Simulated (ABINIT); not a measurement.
# BeTe (F-43m): G0W0 with ABINIT, start to end

How does a plane-wave GW calculation on BeTe (F-43m) run from the first input to the gap?

Program: ABINIT 10.8.3. Level of theory: PBE and many-body steps on it, plane waves. Results are calculated unless marked as measured.

The database entry behind the starting cell differs from later determinations by our own check (an axis about 1.5 % short against later determinations), so it need not match the best structure at ambient conditions.

## 1. The structure

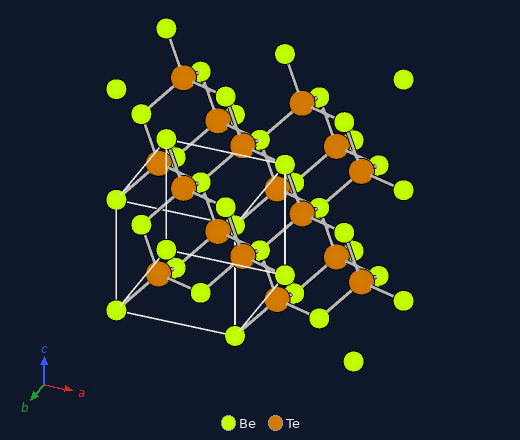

The starting structure, seen from a free direction (beryllium green, tellurium orange). 2×1×2 cells are drawn. This picture shows the conventional cell, with its axes. Bonds to atoms that aren't drawn are left out. Some periodic images of atoms are drawn too.

Coordinates:

```cif
data_structure
_symmetry_space_group_name_H-M 'P 1'
_symmetry_Int_Tables_number 1
_cell_length_a 3.9174
_cell_length_b 3.9174
_cell_length_c 3.9174
_cell_angle_alpha 60.000
_cell_angle_beta 60.000
_cell_angle_gamma 60.000
_cell_volume 42.51
loop_
_atom_site_label
_atom_site_type_symbol
_atom_site_fract_x
_atom_site_fract_y
_atom_site_fract_z
_atom_site_occupancy
Be1 Be 0.00000 0.00000 0.00000 1
Te2 Te 0.25000 0.25000 0.25000 1
```

The cell and positions come from the Crystallography Open Database and are kept as given unless a step says otherwise.

## 2. Ground state

This step: ABINIT 10.8.3; DFT, PBE with spin-orbit coupling, plane waves, norm-conserving pseudopotentials.

The ground-state density comes first.

The input, run.abi:

```
acell 3*1.0 Angstrom
rprim 
  0.000000000000 2.770000000000 2.770000000000
  2.770000000000 0.000000000000 2.770000000000
  2.770000000000 2.770000000000 -0.000000000000
ntypat 2
znucl 4 52
natom 2
typat 1 2
xred 
  0.000000000000 0.000000000000 0.000000000000
  0.250000000000 0.250000000000 0.250000000000
pp_dirpath "pseudos"
pseudos "Be.upf, Te.upf"
ecut 38
nspinor 2
ngkpt 6 6 6
nshiftk 1
shiftk 0 0 0
kptopt 1
chksymbreak 0
nband 30
occopt 1
tolvrs 1e-10
nstep 60
prtwf 0
optforces 0
optstress 0
indata_prefix "in"
outdata_prefix "out"
tmpdata_prefix "tmp"
```

Launch:

```sh
> OMP_NUM_THREADS=1 mpirun -n 4 abinit run.abi > log
```

Numbers of over 12 decimals in the logs are rounded to 6 here.

Output:

```text
.Version 10.8.3 of ABINIT. v10.8.2 released Aug 2026.

 Symmetries : space group F-4 3 m (#216); Bravais cF (face-center cubic)
================================================================================
 Values of the parameters that define the memory need of the present run
     intxc =       0    ionmov =       0      iscf =       7    lmnmax =      15
     lnmax =      15     mgfft =      45  mpssoang =       5    mqgrid =    3001
     natom =       2  nloc_mem =       1    nspden =       1   nspinor =       2
    nsppol =       1      nsym =      24    n1xccc =    2501    ntypat =       2
    occopt =       1   xclevel =       2
-    mband =          30        mffmem =           1         mkmem =           4
       mpw =        3250          nfft =       91125          nkpt =          16
================================================================================
  Rough estimation (10% accuracy) of disk space for files :
================================================================================

--------------------------------------------------------------------------------
------------- Echo of variables that govern the present computation ------------
--------------------------------------------------------------------------------
 -outvars: echo values of preprocessed input variables --------
            acell      1.8897261259E+00  1.8897261259E+00  1.8897261259E+00 Bohr

      chksymbreak           0
             ecut      3.80000000E+01 Hartree
-          fftalg         312

              ixc     -101130
              kpt      0.00000000E+00  0.00000000E+00  0.00000000E+00
                       1.66666667E-01  0.00000000E+00  0.00000000E+00
                       3.33333333E-01  0.00000000E+00  0.00000000E+00
                       5.00000000E-01  0.00000000E+00  0.00000000E+00
                       1.66666667E-01  1.66666667E-01  0.00000000E+00
                       3.33333333E-01  1.66666667E-01  0.00000000E+00
                       5.00000000E-01  1.66666667E-01  0.00000000E+00
                      -3.33333333E-01  1.66666667E-01  0.00000000E+00
                      -1.66666667E-01  1.66666667E-01  0.00000000E+00
   [... 5 further rows ...]
                      -3.33333333E-01  3.33333333E-01  1.66666667E-01
                      -3.33333333E-01  5.00000000E-01  1.66666667E-01
         kptrlatt        6    0    0      0    6    0      0    0    6
          kptrlen      4.44165564E+01
P           mkmem           4
            natom           2
            nband          30
            ngfft          45      45      45
             nkpt          16
          nspinor           2
            nstep          60
             nsym          24
           ntypat           2
              occ      1.000000  1.000000  1.000000  1.000000  1.000000  1.000000
                       1.000000  1.000000  1.000000  1.000000  1.000000  1.000000
                       1.000000  1.000000  1.000000  1.000000  1.000000  1.000000
                       1.000000  1.000000  0.000000  0.000000  0.000000  0.000000
                       0.000000  0.000000  0.000000  0.000000  0.000000  0.000000
        optforces           0
        optstress           0
            prtwf           0
            rprim      0.0000000000E+00  2.7700000000E+00  2.7700000000E+00
[...]
spgroup         216

           tolvrs      1.00000000E-10

             xred      0.0000000000E+00  0.0000000000E+00  0.0000000000E+00
[...]
znucl        4.00000   52.00000

================================================================================

 chkinp: Checking input parameters for consistency.

================================================================================
== DATASET  1 ==================================================================
-   mpi_nproc: 4, omp_nthreads: 1 (-1 if OMP is not activated)

--- !DatasetInfo
iteration_state: {dtset: 1, }
dimensions: {natom: 2, nkpt: 16, mband: 30, nsppol: 1, nspinor: 2, nspden: 1, mpw: 3250, }
cutoff_energies: {ecut:  38.0, pawecutdg:  -1.0, }
electrons: {nelect:   2.00000000E+01, charge:   0.00000000E+00, occopt:   1.00000000E+00, tsmear:   1.00000000E-02, }

 Real(R)+Recip(G) space primitive vectors, cartesian coordinates (Bohr,Bohr^-1):
 R(1)=  0.0000000  5.2345414  5.2345414  G(1)= -0.0955194  0.0955194  0.0955194
 R(2)=  5.2345414  0.0000000  5.2345414  G(2)=  0.0955194 -0.0955194  0.0955194
 R(3)=  5.2345414  5.2345414  0.0000000  G(3)=  0.0955194  0.0955194 -0.0955194
 Unit cell volume ucvol=  2.8685730E+02 bohr^3
 Angles (23,13,12)=  6.00000000E+01  6.00000000E+01  6.00000000E+01 degrees

 getcut: wavevector=  0.0000  0.0000  0.0000  ngfft=  45  45  45
         ecut(hartree)=     38.000   => boxcut(ratio)=   2.14191

--- Pseudopotential description ------------------------------------------------
- Be Generated using ONCVPSP code by D. R. Hamann
-  4.00000   4.00000  180419                  znucl, zion, pspdat
12 -101130 1 -1 1358                          pspcod,pspxc,lmax,lloc,mmax
     nproj     2     2     0     0
     spin-orbit psp
        nprojso     3     0     0
  pspatm : epsatm=    3.09816431
         --- l  ekb(1:nproj) -->
[...]
spin-orbit 1    0.002187   -0.000745    0.000343
 pspatm: atomic psp has been read  and splines computed

- Te Generated using ONCVPSP code by D. R. Hamann
- 52.00000  16.00000  180423                  znucl, zion, pspdat
12 -101130 2 -1 1324                          pspcod,pspxc,lmax,lloc,mmax
     nproj     2     4     2     0
     spin-orbit psp
        nprojso     4     3     0
  pspatm : epsatm=   36.72688025
         --- l  ekb(1:nproj) -->
[...]
1    5.643637    1.141599    0.029993    0.000092
             2   -5.981746   -1.855099
  spin-orbit 1    1.051039   -0.374717    0.113279   -0.001595
  spin-orbit 2    0.050434    0.021904   -0.000336
 pspatm: atomic psp has been read  and splines computed

   7.96500891E+02                                ecore*ucvol(ha*bohr**3)
--------------------------------------------------------------------------------

_setup2: Arith. and geom. avg. npw (full set) are    3210.606    3210.593

================================================================================

--- !BeginCycle
iteration_state: {dtset: 1, }
solver: {iscf: 7, nstep: 60, nline: 4, wfoptalg: 0, }
tolerances: {tolvrs: 1.00E-10, }

     iter   Etot(hartree)      deltaE(h)  residm     vres2
 ETOT  1  -118.73687990170    -1.187E+02 1.396E-01 3.594E+01
 ETOT  2  -118.78924150652    -5.236E-02 2.805E-02 1.393E+00
 ETOT  3  -118.78935017950    -1.087E-04 3.850E-03 7.702E-02
 ETOT  4  -118.78935532206    -5.143E-06 1.186E-03 2.779E-03
 ETOT  5  -118.78935542328    -1.012E-07 3.863E-04 3.250E-04
 ETOT  6  -118.78935543474    -1.146E-08 1.848E-04 1.315E-05
 ETOT  7  -118.78935543540    -6.562E-10 4.784E-04 4.228E-07
 ETOT  8  -118.78935543543    -3.146E-11 1.303E-04 2.258E-08
 ETOT  9  -118.78935543543    -1.279E-13 8.429E-04 4.470E-10
 ETOT 10  -118.78935543542     7.304E-12 1.439E-04 2.785E-12

 At SCF step   10       vres2   =  2.79E-12 < tolvrs=  1.00E-10 =>converged.

--- !ResultsGS
iteration_state: {dtset: 1, }
comment   : Summary of ground state results
lattice_vectors:
- [  0.0000000,   5.2345414,   5.2345414, ]
- [  5.2345414,   0.0000000,   5.2345414, ]
- [  5.2345414,   5.2345414,  -0.0000000, ]
lattice_lengths: [   7.40276,    7.40276,    7.40276, ]
lattice_angles: [ 60.000,  60.000,  60.000, ] # degrees, (23, 13, 12)
lattice_volume:   2.8685730E+02
convergence: {deltae:  7.304E-12, res2:  2.785E-12, residm:  1.439E-04, diffor:  0.000E+00, }
etotal    :  -1.18789355E+02
entropy   :   0.00000000E+00
fermie    :   1.82443910E-01
cartesian_stress_tensor: null
pressure_GPa: null
xred      :
- [  0.0000E+00,   0.0000E+00,   0.0000E+00, Be]
- [  2.5000E-01,   2.5000E-01,   2.5000E-01, Te]
cartesian_forces: null
force_length_stats: {min: null, max: null, mean: null, }

 Integrated electronic density in atomic spheres:
 ------------------------------------------------
 Atom  Sphere_radius  Integrated_density
    1        2.00000          3.07339235
    2        2.00000         12.01110272
================================================================================

 ----iterations are completed or convergence reached----

 Mean square residual over all n,k,spin=   39.797E-08; max=  14.386E-05
 reduced coordinates (array xred) for    2 atoms
       0.000000000000      0.000000000000      0.000000000000
       0.250000000000      0.250000000000      0.250000000000
 rms dE/dt=  0.0000E+00; max dE/dt=  0.0000E+00; dE/dt below (all hartree)
    1       0.000000000000      0.000000000000      0.000000000000
    2       0.000000000000      0.000000000000      0.000000000000

 cartesian coordinates (angstrom) at end:
    1      0.000000     0.000000     0.000000
    2      1.385000     1.385000     1.385000
 length scales=  1.889726125908  1.889726125908  1.889726125908 bohr
              =  1.000000000000  1.000000000000  1.000000000000 angstroms
 prteigrs : about to open file out_EIG
 Fermi (or HOMO) energy (hartree) =   0.18244   Average Vxc (hartree)=  -0.36102
 Eigenvalues (hartree) for nkpt=  16  k points:
 kpt#   1, nband= 30, wtk=  0.00463, kpt=  0.0000  0.0000  0.0000 (reduced coord)
  -3.51309   -3.51309   -1.19637   -1.19637   -1.19637   -1.19637   -1.14282   -1.14282
  -1.14248   -1.14248   -1.14248   -1.14248   -0.29237   -0.29237    0.14733    0.14733
   0.18244    0.18244    0.18244    0.18244    0.30243    0.30243    0.30487    0.30487
   0.30487    0.30487    0.32643    0.32643    0.48641    0.48641
 prteigrs : prtvol=0 or 1, do not print more k-points.

--- !EnergyTerms
iteration_state     : {dtset: 1, }
comment             : Components of total free energy in Hartree
kinetic             :  6.55911696701153E+01
hartree             :  2.94730601909401E+01
xc                  : -2.70631195113537E+01
Ewald energy        : -6.44626813141944E+01
psp_core            :  2.77664502169824E+00
local_psp           : -8.68720248825476E+01
non_local_psp       : -3.82324046100780E+01
total_energy        : -1.18789355435420E+02
total_energy_eV     : -3.23242303266434E+03
band_energy         : -1.87896271321268E+01

== END DATASET(S) ==============================================================
================================================================================

 -outvars: echo values of variables after computation  --------
           etotal     -1.1878935544E+02
            nband          30
             nkpt          16
          spgroup         216
 [... the other variables as echoed above ...]

 Calculation completed.
```

Elapsed: 72 s, on 4 MPI ranks of Arm Neoverse N1, shared host; peak memory 0.39 GiB.

Numbers from this step:

```
total energy               : -3232.4230 eV
gap                        : 1.565 eV
k of the valence top       : 0, 0, 0
k of the conduction bottom : 0.5, 0.5, 0
least direct gap           : 3.265 eV
```

The gap is indirect, with the least direct gap 1.70 eV higher.

(Continued in part 2 of 3.)

[Paths, hosts, dates, memory and timing lines, banners, echoed tables and standing remarks are left out of the program output.]

[Logs are printed without paths, hosts, clocks, repeated set-up lines and the standing remarks that a program may print on its own settings, such as how far it seeks lower states.]

[Runs of the session that timed out or met a known fault of the program may be left out.]

[Hosts, paths, dates, database ids (printed as entryN), source tags and the programs' standing remarks are cut or masked in the printed files.]

[G0W0 gaps are taken among the corrected bands and points alone; a level outside them can change the order at an edge.]

[Where the unnamed code stands beside ABINIT at settings called matched, ABINIT's density can come from a denser mesh and the files from another edition; pairs whose starting gaps differed by over 0.03 eV were left out, so agreement reads better than it is.]
